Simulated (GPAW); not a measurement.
# X-ray absorption near the F K edge of ScF₃ with and without a core hole

ScF₃ (space group Pm3̄m, No. 221), with a = 4.012 Å. The absorbing F atom has two Sc at 2.01 Å as nearest neighbours. GPAW gave the spectrum, with LDA and dipole transitions into the empty bands. The lines are broadened by a Gaussian of 0.9 eV full width that widens to 3.5 eV at 25 eV.

Both curves are for the same site and scaled to the same mean over the first 20 eV, so a change of the whole doesn't show. Each counts energy from its own lowest empty level, which the hole pulls down as well. On this axis features above it can thus move up, and out of the first few eV.

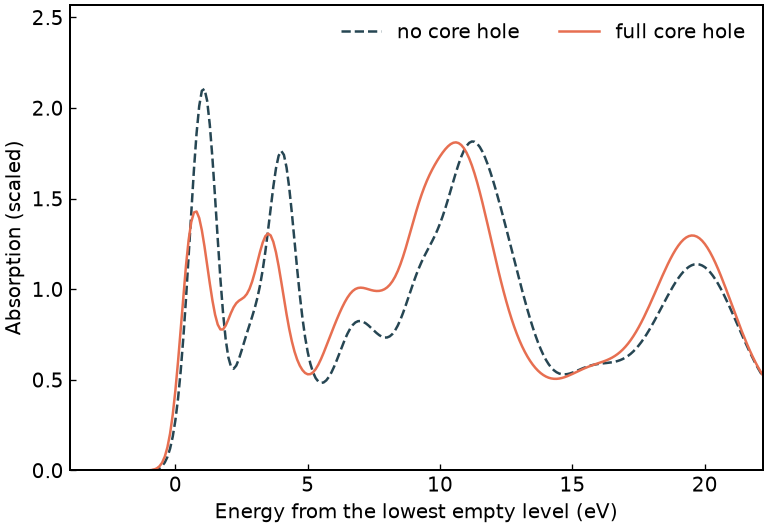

With the hole, the first 6 eV of the scaled curve hold 14 % less weight than without it. Point by point the curves differ by up to 43 % of the greatest height. A strong maximum moves from 1.1 to 0.8 eV and shrinks to 68 % of its height. The cell is small for a core hole: its images are 5.7 Å away.

Values given without a source come from calculations.

What the underlying runs cost (GPAW, LDA, ScF3, cutoff 500 eV), all on 4 MPI ranks of Intel Xeon Platinum 8488C (Sapphire Rapids), shared host:

| run | atoms | k-mesh | spectrum's k-mesh | empty bands | core hole | wall time |
| --- | --- | --- | --- | --- | --- | --- |
| SCF | 4 | 6×6×6 | – | – | – | 8.4 s |
| core-level spectrum | 4 | 6×6×6 | 6×6×6 | 47 | – | 18 s |
| core-level spectrum | 8 | 5×5×5 | 6×6×6 | 90 | FCH | 54 s |
